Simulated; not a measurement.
# C₈H₂₀N₂Si₂: one molecule under many settings

How do the results and run time of C₈H₂₀N₂Si₂ respond when the settings are drawn wide?

Method: the settings change from run to run; program: unnamed code, Gaussian basis.

**1. The geometry**

The geometry comes from an earlier relaxation with PBE0-D4 in a triple-zeta def2 set; it is a stationary point, not always the lowest conformer.

SMILES `C[Si](C)(C)/N=C/C=N/[Si](C)(C)C`, 32 atoms, charge 0, spin multiplicity 1.

Atoms are counted from 1 here; the program's logs count them from 0.

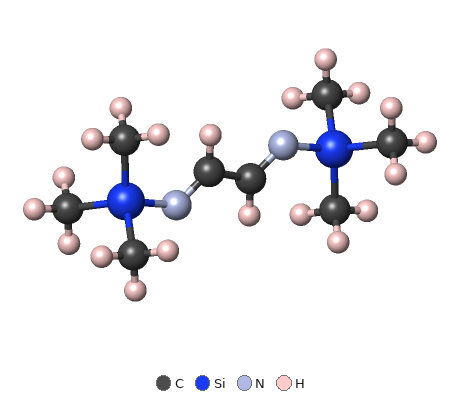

The geometry (carbon dark grey, silicon blue, nitrogen light blue, hydrogen pink).

**2. r2SCANh/cc-pVDZ**

This run has multiplicity 3, relativity set to none, the search for lower states set to light.

File in.yaml:

```yaml
crystal:
  periodic: [false, false, false]
  atoms:
    - {symbol: C, position_ang: [-2.968406, 2.214410, -1.552109]}
    - {symbol: Si, position_ang: [-3.207798, 1.024133, -0.125368]}
    - {symbol: C, position_ang: [-4.423283, -0.314386, -0.590293]}
    - {symbol: C, position_ang: [-3.769540, 1.940914, 1.400865]}
    - {symbol: N, position_ang: [-1.723024, 0.201474, 0.318779]}
    - {symbol: C, position_ang: [-0.600384, 0.370258, -0.230977]}
    - {symbol: C, position_ang: [0.592989, -0.377176, 0.223893]}
    - {symbol: N, position_ang: [1.716466, -0.205574, -0.323287]}
    - {symbol: Si, position_ang: [3.201757, -1.026250, 0.122820]}
    - {symbol: C, position_ang: [3.781398, -1.919958, -1.410307]}
    - {symbol: C, position_ang: [2.956520, -2.236350, 1.531781]}
    - {symbol: C, position_ang: [4.406119, 0.312418, 0.615687]}
    - {symbol: H, position_ang: [-2.244952, 2.997287, -1.308970]}
    - {symbol: H, position_ang: [-3.913959, 2.705738, -1.798539]}
    - {symbol: H, position_ang: [-2.620202, 1.701395, -2.452648]}
    - {symbol: H, position_ang: [-5.404254, 0.111583, -0.817860]}
    - {symbol: H, position_ang: [-4.082716, -0.865242, -1.470611]}
    - {symbol: H, position_ang: [-4.542379, -1.027746, 0.228389]}
    - {symbol: H, position_ang: [-3.879855, 1.254896, 2.243779]}
    - {symbol: H, position_ang: [-3.047072, 2.710303, 1.684546]}
    - {symbol: H, position_ang: [-4.732586, 2.429562, 1.229650]}
    - {symbol: H, position_ang: [-0.399527, 1.059374, -1.067682]}
    - {symbol: H, position_ang: [0.391483, -1.068474, 1.058643]}
    - {symbol: H, position_ang: [4.744965, -2.406823, -1.236969]}
    - {symbol: H, position_ang: [3.896368, -1.221965, -2.242711]}
    - {symbol: H, position_ang: [3.064919, -2.688414, -1.711171]}
    - {symbol: H, position_ang: [2.238606, -3.019062, 1.272217]}
    - {symbol: H, position_ang: [3.902316, -2.726718, 1.779188]}
    - {symbol: H, position_ang: [2.598791, -1.737190, 2.436356]}
    - {symbol: H, position_ang: [4.055620, 0.848930, 1.500955]}
    - {symbol: H, position_ang: [5.387620, -0.111395, 0.845002]}
    - {symbol: H, position_ang: [4.527702, 1.037845, -0.191943]}
basis:
  gaussian: {orbitals: cc-pVDZ}
magnetization: {spin_polarized: true, initial_magnetization: 2}
hamiltonian: {xc: {name: r2SCANh}, pseudopotentials: {relativity: none}}
scf: {lower_state_search: light}
```

Launch:

```sh
> dft run in.yaml --threads 11 --pin off --events-out ev --progress --plain --max-ram 110592MiB --backend cuda --devices 0, --max-vram 75GiB
```

The program printed:

```text
Functional definition: r2SCANh
  name "r2SCANh"
  cite "Bursch, Neugebauer, Ehlert & Grimme, J. Chem. Phys. 156, 134105 (2022) doi:10.1063/5.0086040"
  cite "Furness, Kaplan, Ning, Perdew & Sun, J. Phys. Chem. Lett. 11, 8208 (2020) doi:10.1021/acs.jpclett.0c02405"
  cite "Furness, Kaplan, Ning, Perdew & Sun, J. Phys. Chem. Lett. 11, 9248 (2020) doi:10.1021/acs.jpclett.0c03077"
  parent r2scan
  parameter a = 0.1
  parameter k0 = 0.174
  parameter k1 = 0.065
  parameter a1 = 4.9479
  exchange = (1 - a)*r2scan_x(k0 = k0, k1 = k1, a1 = a1) + a*exact_x
  correlation = r2scan_c
2552 factors; integrals over basis functions are off by at most 8.8e-4 eV
mean field evaluation 1: about -27321.1761 eV, gradient 7.6e1 eV
mean field evaluation 2: about -27314.5547 eV, gradient 8.1e1 eV
mean field evaluation 4: about -27348.3007 eV, gradient 4.6e0 eV
mean field evaluation 8: about -27348.6523 eV, gradient 4.7e-1 eV
mean field evaluation 16: about -27348.6538 eV, gradient 8.4e-4 eV
mean field evaluation 32: about -27348.5015 eV, gradient 5.0e0 eV
mean field -27348.65379548 eV, -1005.0444894005 hartree, gradient 1.2e-5 eV, S^2 2.013513; 5 other end points of the search recorded, 0 dependent functions left out
reference -27348.65381531 eV, -1005.0444901292 hartree; 56, 54 occupied and 220, 222 virtual orbitals, 2552 factors
Total energy: -27348.65381531 eV, -1005.0444901292 hartree
```

Wall time 3.7 s (1 × H100 with 11 threads of AMD EPYC 7R13, shared host); peak host memory 1.1 GiB.

⟨S²⟩ 2.014.

**3. SPW92/def2-TZVPD**

This run has atoms shaken by 0.15 Å, density fitting with def2-universal-jkfit, a grid of angular degree 23, relativity set to none.

File in.yaml:

```yaml
crystal:
  periodic: [false, false, false]
  atoms:
    - {symbol: C, position_ang: [-2.946441, 2.225515, -1.460639]}
    - {symbol: Si, position_ang: [-3.170706, 1.127435, 0.112107]}
    - {symbol: C, position_ang: [-4.361876, -0.085485, -0.647490]}
    - {symbol: C, position_ang: [-3.757163, 1.866729, 1.264803]}
    - {symbol: N, position_ang: [-1.990157, 0.171436, 0.322313]}
    - {symbol: C, position_ang: [-0.786855, 0.385200, -0.078686]}
    - {symbol: C, position_ang: [0.531069, -0.372485, 0.139313]}
    - {symbol: N, position_ang: [1.570717, -0.132695, -0.139770]}
    - {symbol: Si, position_ang: [3.452285, -0.978373, 0.328011]}
    - {symbol: C, position_ang: [3.674153, -1.829848, -1.585427]}
    - {symbol: C, position_ang: [2.910449, -1.899398, 1.612850]}
    - {symbol: C, position_ang: [4.389899, 0.348771, 0.531542]}
    - {symbol: H, position_ang: [-2.183747, 3.021389, -1.584839]}
    - {symbol: H, position_ang: [-4.134934, 2.671546, -1.695556]}
    - {symbol: H, position_ang: [-2.779501, 1.741300, -2.392365]}
    - {symbol: H, position_ang: [-5.576016, -0.209906, -0.821036]}
    - {symbol: H, position_ang: [-4.212079, -0.821282, -1.612145]}
    - {symbol: H, position_ang: [-4.671459, -1.010072, 0.208691]}
    - {symbol: H, position_ang: [-3.685880, 1.322836, 2.040709]}
    - {symbol: H, position_ang: [-2.745418, 2.485327, 1.749780]}
    - {symbol: H, position_ang: [-4.456214, 2.268191, 1.302664]}
    - {symbol: H, position_ang: [-0.481760, 1.176172, -0.856735]}
    - {symbol: H, position_ang: [0.365765, -0.921501, 0.894220]}
    - {symbol: H, position_ang: [4.806434, -2.405769, -1.382365]}
    - {symbol: H, position_ang: [3.845403, -1.237908, -2.518401]}
    - {symbol: H, position_ang: [2.976007, -2.752416, -1.611375]}
    - {symbol: H, position_ang: [2.101681, -2.933290, 1.121122]}
    - {symbol: H, position_ang: [4.215383, -2.841373, 1.677679]}
    - {symbol: H, position_ang: [2.333886, -1.461845, 2.504735]}
    - {symbol: H, position_ang: [3.875168, 0.693828, 1.504503]}
    - {symbol: H, position_ang: [5.431003, -0.217491, 0.869245]}
    - {symbol: H, position_ang: [4.480353, 0.987705, -0.138069]}
basis:
  gaussian: {orbitals: def2-TZVPD, fitting: {mean_field: def2-universal-jkfit}, final_grid: {core_spheres: 8, valence_spheres: 7, degree: 23}}
hamiltonian: {xc: {name: SPW92}, pseudopotentials: {relativity: none}}
output: {forces: true}
```

The command is unchanged.

The program printed, shortened:

```text
Functional definition: SPW92
  name "SPW92"
  cite "Dirac, Proc. Camb. Phil. Soc. 26, 376 (1930) doi:10.1017/S0305004100016108"
  cite "Slater, Phys. Rev. 81, 385 (1951) doi:10.1103/PhysRev.81.385"
  cite "Perdew & Wang, Phys. Rev. B 45, 13244 (1992) doi:10.1103/PhysRevB.45.13244"
[...]
1370 factors; integrals over basis functions are off by at most 7.4e-1 eV
[...]
mean field -27177.65237708 eV, -998.7603031831 hartree, gradient 2.2e-5 eV, S^2 0.000000; 1 other end points of the search recorded, 0 dependent functions left out
[...]
reference -27177.65248611 eV, -998.7603071901 hartree; 55, 55 occupied and 581, 581 virtual orbitals, 1370 factors
Total energy: -27177.65248611 eV, -998.7603071901 hartree
Atom 0 at    -2.946441     2.225515    -1.460639 Å, force    -2.823505     1.748471     0.395946 eV/Å
[...]
Atom 22 at     0.365765    -0.921501     0.894220 Å, force    -1.997308    -5.969378     6.360960 eV/Å
Atom 23 at     4.806434    -2.405769    -1.382365 Å, force    -2.651803     1.328231    -0.671697 eV/Å
Atom 24 at     3.845403    -1.237908    -2.518401 Å, force    -0.577513    -0.137512     0.771926 eV/Å
Atom 25 at     2.976007    -2.752416    -1.611375 Å, force     0.735308     1.475986    -0.450655 eV/Å
Atom 26 at     2.101681    -2.933290     1.121122 Å, force     2.325492     3.227402     1.382183 eV/Å
Atom 27 at     4.215383    -2.841373     1.677679 Å, force    -3.023011     2.113224     0.713795 eV/Å
Atom 28 at     2.333886    -1.461845     2.504735 Å, force     1.349077    -0.838116    -0.669130 eV/Å
Atom 29 at     3.875168     0.693828     1.504503 Å, force     1.081093     0.359509    -0.980399 eV/Å
Atom 30 at     5.431003    -0.217491     0.869245 Å, force    -1.894349     1.784155    -0.657315 eV/Å
Atom 31 at     4.480353     0.987705    -0.138069 Å, force     1.031526     6.143029    -6.218825 eV/Å
Dipole moment:     0.942815    -0.158075     0.675491 e Å
```

Run time: 2.2 s. Hardware: 1 × H100 with 11 threads of AMD EPYC 7R13, shared host; peak host memory 1 GiB.

Largest force 23.137 eV/Å, dipole 5.62 D.

**4. r2SCAN0/def2-mTZVPP**

Set apart from the defaults: D3(BJ) dispersion.

File in.yaml:

```yaml
crystal:
  periodic: [false, false, false]
  atoms:
    - {symbol: C, position_ang: [-2.968406, 2.214410, -1.552109]}
    - {symbol: Si, position_ang: [-3.207798, 1.024133, -0.125368]}
    - {symbol: C, position_ang: [-4.423283, -0.314386, -0.590293]}
    - {symbol: C, position_ang: [-3.769540, 1.940914, 1.400865]}
    - {symbol: N, position_ang: [-1.723024, 0.201474, 0.318779]}
    - {symbol: C, position_ang: [-0.600384, 0.370258, -0.230977]}
    - {symbol: C, position_ang: [0.592989, -0.377176, 0.223893]}
    - {symbol: N, position_ang: [1.716466, -0.205574, -0.323287]}
    - {symbol: Si, position_ang: [3.201757, -1.026250, 0.122820]}
    - {symbol: C, position_ang: [3.781398, -1.919958, -1.410307]}
    - {symbol: C, position_ang: [2.956520, -2.236350, 1.531781]}
    - {symbol: C, position_ang: [4.406119, 0.312418, 0.615687]}
    - {symbol: H, position_ang: [-2.244952, 2.997287, -1.308970]}
    - {symbol: H, position_ang: [-3.913959, 2.705738, -1.798539]}
    - {symbol: H, position_ang: [-2.620202, 1.701395, -2.452648]}
    - {symbol: H, position_ang: [-5.404254, 0.111583, -0.817860]}
    - {symbol: H, position_ang: [-4.082716, -0.865242, -1.470611]}
    - {symbol: H, position_ang: [-4.542379, -1.027746, 0.228389]}
    - {symbol: H, position_ang: [-3.879855, 1.254896, 2.243779]}
    - {symbol: H, position_ang: [-3.047072, 2.710303, 1.684546]}
    - {symbol: H, position_ang: [-4.732586, 2.429562, 1.229650]}
    - {symbol: H, position_ang: [-0.399527, 1.059374, -1.067682]}
    - {symbol: H, position_ang: [0.391483, -1.068474, 1.058643]}
    - {symbol: H, position_ang: [4.744965, -2.406823, -1.236969]}
    - {symbol: H, position_ang: [3.896368, -1.221965, -2.242711]}
    - {symbol: H, position_ang: [3.064919, -2.688414, -1.711171]}
    - {symbol: H, position_ang: [2.238606, -3.019062, 1.272217]}
    - {symbol: H, position_ang: [3.902316, -2.726718, 1.779188]}
    - {symbol: H, position_ang: [2.598791, -1.737190, 2.436356]}
    - {symbol: H, position_ang: [4.055620, 0.848930, 1.500955]}
    - {symbol: H, position_ang: [5.387620, -0.111395, 0.845002]}
    - {symbol: H, position_ang: [4.527702, 1.037845, -0.191943]}
basis:
  gaussian: {orbitals: def2-mTZVPP}
hamiltonian: {xc: {name: r2SCAN0}, dispersion: d3bj}
```

The command is unchanged.

The program printed, shortened:

```text
Warning: the engine holds no damping parameters fitted to this dispersion correction and functional, so the run takes those fitted to r2scan0 beside the three-body term, which d3bj leaves out (hamiltonian.dispersion, under Limitations)
Functional definition: r2SCAN0
  name "r2SCAN0"
  cite "Bursch, Neugebauer, Ehlert & Grimme, J. Chem. Phys. 156, 134105 (2022) doi:10.1063/5.0086040"
  cite "Furness, Kaplan, Ning, Perdew & Sun, J. Phys. Chem. Lett. 11, 8208 (2020) doi:10.1021/acs.jpclett.0c02405"
  cite "Furness, Kaplan, Ning, Perdew & Sun, J. Phys. Chem. Lett. 11, 9248 (2020) doi:10.1021/acs.jpclett.0c03077"
  parent r2scan
[...]
3456 factors; their error is unknown
[...]
mean field -27354.52599899 eV, -1005.2602888992 hartree, gradient 9.4e-6 eV, S^2 0.000000; 0 other end points of the search recorded, 0 dependent functions left out
reference -27354.52601379 eV, -1005.2602894431 hartree; 55, 55 occupied and 299, 299 virtual orbitals, 3456 factors
Total energy: -27354.84348428 eV, -1005.2719562686 hartree
```

Wall time 1.9 s (1 × H100 with 11 threads of AMD EPYC 7R13, shared host); peak host memory 1 GiB.

**5. B2GP-PLYP/6-31G**

Set apart from the defaults: charge +1, multiplicity 2, coordinates scaled by 1.12, a grid of angular degree 47.

File in.yaml:

```yaml
crystal:
  periodic: [false, false, false]
  atoms:
    - {symbol: C, position_ang: [-3.324614, 2.480139, -1.738362]}
    - {symbol: Si, position_ang: [-3.592733, 1.147029, -0.140412]}
    - {symbol: C, position_ang: [-4.954077, -0.352112, -0.661128]}
    - {symbol: C, position_ang: [-4.221884, 2.173824, 1.568969]}
    - {symbol: N, position_ang: [-1.929787, 0.225651, 0.357032]}
    - {symbol: C, position_ang: [-0.672430, 0.414689, -0.258694]}
    - {symbol: C, position_ang: [0.664148, -0.422437, 0.250760]}
    - {symbol: N, position_ang: [1.922442, -0.230243, -0.362082]}
    - {symbol: Si, position_ang: [3.585968, -1.149400, 0.137558]}
    - {symbol: C, position_ang: [4.235166, -2.150353, -1.579544]}
    - {symbol: C, position_ang: [3.311302, -2.504712, 1.715594]}
    - {symbol: C, position_ang: [4.934853, 0.349909, 0.689570]}
    - {symbol: H, position_ang: [-2.514346, 3.356962, -1.466047]}
    - {symbol: H, position_ang: [-4.383634, 3.030426, -2.014363]}
    - {symbol: H, position_ang: [-2.934626, 1.905562, -2.746966]}
    - {symbol: H, position_ang: [-6.052765, 0.124973, -0.916004]}
    - {symbol: H, position_ang: [-4.572642, -0.969072, -1.647084]}
    - {symbol: H, position_ang: [-5.087465, -1.151075, 0.255796]}
    - {symbol: H, position_ang: [-4.345438, 1.405484, 2.513032]}
    - {symbol: H, position_ang: [-3.412721, 3.035540, 1.886691]}
    - {symbol: H, position_ang: [-5.300496, 2.721110, 1.377208]}
    - {symbol: H, position_ang: [-0.447471, 1.186499, -1.195804]}
    - {symbol: H, position_ang: [0.438461, -1.196691, 1.185680]}
    - {symbol: H, position_ang: [5.314361, -2.695641, -1.385406]}
    - {symbol: H, position_ang: [4.363932, -1.368601, -2.511836]}
    - {symbol: H, position_ang: [3.432709, -3.011024, -1.916511]}
    - {symbol: H, position_ang: [2.507239, -3.381349, 1.424883]}
    - {symbol: H, position_ang: [4.370593, -3.053924, 1.992691]}
    - {symbol: H, position_ang: [2.910646, -1.945653, 2.728719]}
    - {symbol: H, position_ang: [4.542294, 0.950802, 1.681070]}
    - {symbol: H, position_ang: [6.034134, -0.124763, 0.946402]}
    - {symbol: H, position_ang: [5.071026, 1.162386, -0.214977]}
basis:
  gaussian: {orbitals: 6-31G, final_grid: {core_spheres: 20, valence_spheres: 16, degree: 47}}
total_charge: 1
magnetization: {spin_polarized: true, initial_magnetization: 1}
hamiltonian: {xc: {name: B2GP-PLYP}}
```

Launch:

```sh
> dft run in.yaml --threads 11 --pin off --events-out ev --progress --plain --max-ram 110592MiB --backend cpu
```

The program printed, shortened:

```text
Functional definition: B2GP-PLYP
  name "B2GP-PLYP"
  cite "Karton, Tarnopolsky, Lamère, Schatz & Martin, J. Phys. Chem. A 112, 12868 (2008) doi:10.1021/jp801805p"
  cite "Becke, Phys. Rev. A 38, 3098 (1988) doi:10.1103/PhysRevA.38.3098"
  cite "Lee, Yang & Parr, Phys. Rev. B 37, 785 (1988) doi:10.1103/PhysRevB.37.785"
[...]
2200 factors; integrals over basis functions are off by at most 2.4e-4 eV
[...]
mean field -27291.80672554 eV, -1002.9553981125 hartree, gradient 7.8e-6 eV, S^2 1.267636; 5 other end points of the search recorded, 0 dependent functions left out
20 core orbitals not correlated: weight in the atoms' cores, before any rotation towards them, 1.000 or more for the frozen orbitals, at most 0.000 for the correlated occupied ones
reference -27291.80694988 eV, -1002.9554063569 hartree; 35, 34 occupied and 101, 102 virtual orbitals, 2200 factors
second order -35.61142633 eV of doubles, -0.00000000 eV of singles
Total energy: -27304.62706336 eV, -1003.4265368374 hartree
```

Wall time 16 s (11 threads of AMD EPYC 7R13, shared host); peak memory 1.5 GiB.

⟨S²⟩ 1.268. The spin excess of 0.52 shows a contaminated determinant.

**6. RPBE/cc-pVDZ**

Options: coordinates scaled by 0.96, D3(BJ) dispersion, relativity set to scalar.

File in.yaml:

```yaml
crystal:
  periodic: [false, false, false]
  atoms:
    - {symbol: C, position_ang: [-2.849669, 2.125833, -1.490024]}
    - {symbol: Si, position_ang: [-3.079486, 0.983168, -0.120353]}
    - {symbol: C, position_ang: [-4.246352, -0.301810, -0.566681]}
    - {symbol: C, position_ang: [-3.618758, 1.863278, 1.344830]}
    - {symbol: N, position_ang: [-1.654103, 0.193415, 0.306028]}
    - {symbol: C, position_ang: [-0.576368, 0.355447, -0.221738]}
    - {symbol: C, position_ang: [0.569270, -0.362089, 0.214937]}
    - {symbol: N, position_ang: [1.647807, -0.197351, -0.310356]}
    - {symbol: Si, position_ang: [3.073686, -0.985200, 0.117907]}
    - {symbol: C, position_ang: [3.630142, -1.843159, -1.353895]}
    - {symbol: C, position_ang: [2.838259, -2.146896, 1.470509]}
    - {symbol: C, position_ang: [4.229874, 0.299922, 0.591060]}
    - {symbol: H, position_ang: [-2.155154, 2.877396, -1.256611]}
    - {symbol: H, position_ang: [-3.757400, 2.597508, -1.726597]}
    - {symbol: H, position_ang: [-2.515394, 1.633339, -2.354542]}
    - {symbol: H, position_ang: [-5.188084, 0.107120, -0.785146]}
    - {symbol: H, position_ang: [-3.919407, -0.830633, -1.411786]}
    - {symbol: H, position_ang: [-4.360684, -0.986636, 0.219254]}
    - {symbol: H, position_ang: [-3.724661, 1.204700, 2.154027]}
    - {symbol: H, position_ang: [-2.925189, 2.601891, 1.617164]}
    - {symbol: H, position_ang: [-4.543283, 2.332380, 1.180464]}
    - {symbol: H, position_ang: [-0.383546, 1.016999, -1.024975]}
    - {symbol: H, position_ang: [0.375824, -1.025735, 1.016297]}
    - {symbol: H, position_ang: [4.555166, -2.310550, -1.187491]}
    - {symbol: H, position_ang: [3.740513, -1.173087, -2.153003]}
    - {symbol: H, position_ang: [2.942322, -2.580878, -1.642724]}
    - {symbol: H, position_ang: [2.149062, -2.898300, 1.221328]}
    - {symbol: H, position_ang: [3.746223, -2.617649, 1.708021]}
    - {symbol: H, position_ang: [2.494839, -1.667703, 2.338902]}
    - {symbol: H, position_ang: [3.893395, 0.814973, 1.440917]}
    - {symbol: H, position_ang: [5.172115, -0.106940, 0.811202]}
    - {symbol: H, position_ang: [4.346594, 0.996331, -0.184266]}
basis:
  gaussian: {orbitals: cc-pVDZ}
hamiltonian: {xc: {name: RPBE}, dispersion: d3bj, pseudopotentials: {relativity: scalar}}
output: {forces: true}
```

Launch:

```sh
> dft run in.yaml --threads 11 --pin off --events-out ev --progress --plain --max-ram 110592MiB --backend cuda --devices 0, --max-vram 75GiB
```

The program printed, shortened:

```text
Functional definition: RPBE
  name "RPBE"
  cite "Hammer, Hansen & Nørskov, Phys. Rev. B 59, 7413 (1999) doi:10.1103/PhysRevB.59.7413"
  cite "Perdew, Burke & Ernzerhof, Phys. Rev. Lett. 77, 3865 (1996) doi:10.1103/PhysRevLett.77.3865"
[...]
3472 factors; their error is unknown
[...]
mean field -27389.99757207 eV, -1006.5638451664 hartree, gradient 6.4e-6 eV, S^2 0.000000; 0 other end points of the search recorded, 0 dependent functions left out
[...]
reference -27389.99763302 eV, -1006.5638474062 hartree; 55, 55 occupied and 221, 221 virtual orbitals, 3472 factors
Total energy: -27394.44952958 eV, -1006.7274515873 hartree
Relativity: scalar
Atom 0 at    -2.849669     2.125833    -1.490024 Å, force    -0.035226    -0.146660     0.178913 eV/Å
Atom 1 at    -3.079486     0.983168    -0.120353 Å, force    -0.859856     0.528458    -0.318594 eV/Å
[...]
Atom 22 at     0.375824    -1.025735     1.016297 Å, force    -0.486510    -1.456760     1.779066 eV/Å
Atom 23 at     4.555166    -2.310550    -1.187491 Å, force     1.978774    -1.001755     0.366559 eV/Å
Atom 24 at     3.740513    -1.173087    -2.153003 Å, force     0.232148     1.454701    -1.711961 eV/Å
Atom 25 at     2.942322    -2.580878    -1.642724 Å, force    -1.486171    -1.585344    -0.610225 eV/Å
Atom 26 at     2.149062    -2.898300     1.221328 Å, force    -1.485570    -1.593183    -0.541045 eV/Å
Atom 27 at     3.746223    -2.617649     1.708021 Å, force     1.944027    -1.000691     0.500571 eV/Å
Atom 28 at     2.494839    -1.667703     2.338902 Å, force    -0.747081     1.035572     1.846127 eV/Å
Atom 29 at     3.893395     0.814973     1.440917 Å, force    -0.733246     1.099358     1.829648 eV/Å
Atom 30 at     5.172115    -0.106940     0.811202 Å, force     2.013236    -0.880571     0.473791 eV/Å
Atom 31 at     4.346594     0.996331    -0.184266 Å, force     0.240676     1.492289    -1.678380 eV/Å
Dipole moment:     0.000037     0.000203     0.000197 e Å
```

Run time: 2 s. Hardware: 1 × H100 with 11 threads of AMD EPYC 7R13, shared host; peak host memory 0.98 GiB.

Largest force 5.253 eV/Å, dipole 0.00 D.

(Continued in part 2 of 2.)
